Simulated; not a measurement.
# GdCd₂: spin-wave dispersion

GdCd₂, hexagonal, space group P6/mmm (No. 191), a = 4.965 Å and c = 3.481 Å. Magnons computed with PBEsol with a Hubbard term (U − J = 6.0 eV on Gd, a chosen value on which the result depends), from exchange couplings between the atomic moments.

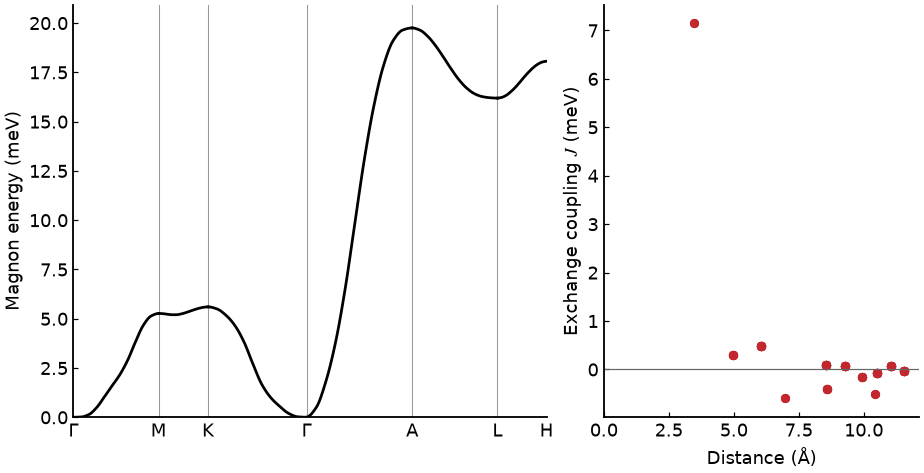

The order computed is ferromagnetic, with moments of 7.32 μB on Gd. It is the lowest of the few orders that were tried for this material, which needn't be the order found in nature. The one branch reaches up to 19.8 meV, at A. From Γ towards M the energy starts as the square of the wavevector, as it should in a ferromagnet. The right-hand panel shows the strongest couplings. The largest, 7.1 meV between Gd atoms 3.48 Å apart, favours parallel moments. Energies are minus the sum of J e·e′ over all pairs, each counted twice, with unit vectors e. Spin–orbit coupling, which would open a small gap at Γ, and the damping by electron–hole excitations are left out. In a metal that damping can wash out the upper part of the spectrum.

The run says nothing on whether this crystal structure is the stable one.

Run time: 10 min on 4 threads of Arm Neoverse V1, shared host (SCF, exchange couplings and bands, from a saved state, PBEsol+U, spin-polarised, GdCd2, 3 atoms, k-mesh 10×10×12, cutoff 420 eV). The earlier runs whose files it reads are not counted.
